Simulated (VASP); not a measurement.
# The band structure of SbAs, by element

SbAs, trigonal, space group R3̄m (No. 166); a = 4.130 Å and c = 11.119 Å. Calculated in VASP with the PBEsol functional (12 × 12 × 12 k-points). The size of the dots shows how much of each state lies on each element, as shares of the weight projected on atoms.

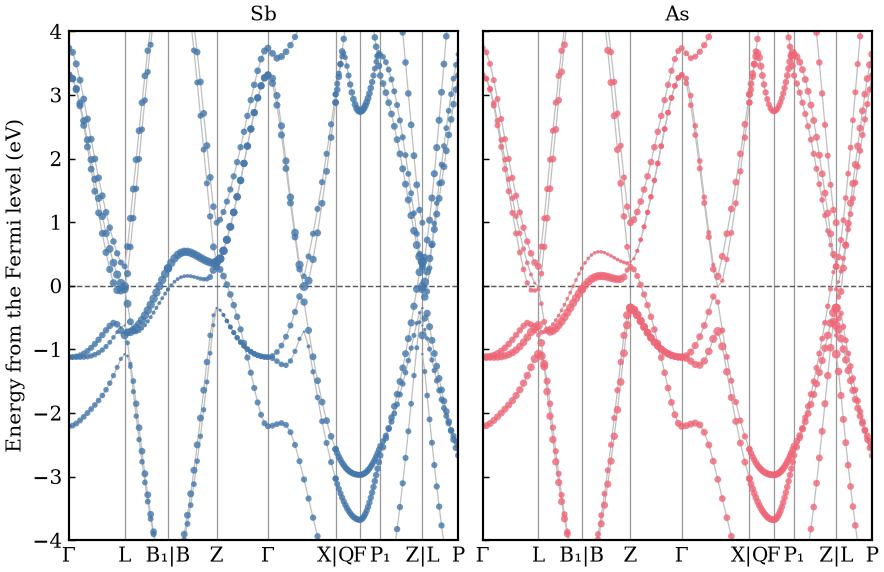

Within 0.3 eV of the Fermi level the states on these lines have 55 % of their weight on Sb and 45 % on As. Spin–orbit coupling is left out; with Sb in the crystal it would split and shift some of these bands, gaps included.

Measured cost: 48 s on 2 MPI ranks of Intel Xeon 6975P-C (Granite Rapids), shared host (VASP, SCF and bands, PBEsol, SbAs, 2 atoms, k-mesh 12×12×12, cutoff 400 eV).
